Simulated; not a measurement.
# Ru on the Th site in ThBr₄: how the atoms around it move

Ru on the Th site in ThBr₄, a crystal with space group I4₁/amd: neutral, in a supercell of 40 atoms. The atoms were relaxed with PBEsol.

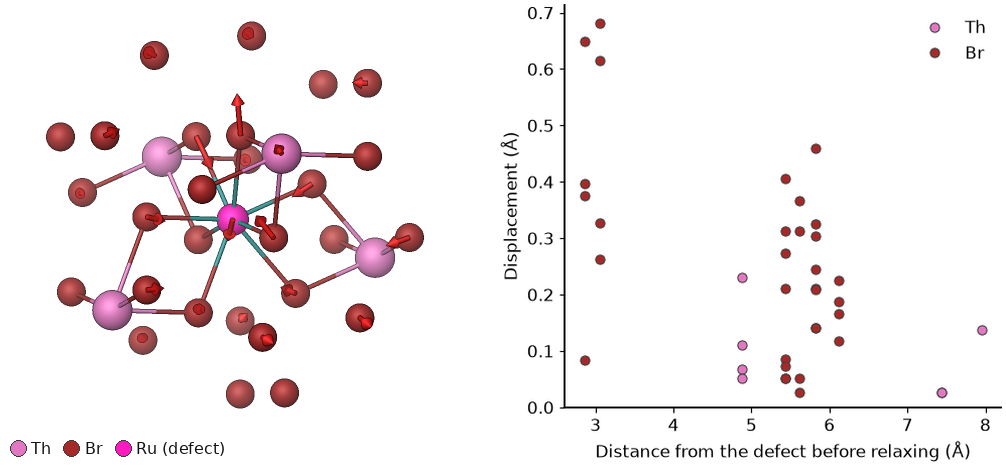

Left: the surroundings of the defect before relaxing, with arrows 2 times as long as the displacements. Right: how far each other atom moves.

The nearest neighbours of the Ru atom are eight Br. Some of them move toward it and others away: Br from 2.86–3.06 Å to 2.51–4.19 Å. Ru itself leaves the site's centre by 0.49 Å. The largest displacement of another atom is 0.68 Å; beyond 6.0 Å, half the shortest distance between a defect and its periodic image, no atom moves by more than 0.23 Å.

Cost of the run (relaxation of atoms, PBEsol, Th7RuBr32, 40 atoms, k-mesh 1×1×1, cutoff 420 eV): 3.2 min of wall time on 4 threads of Arm Neoverse V1, shared host.
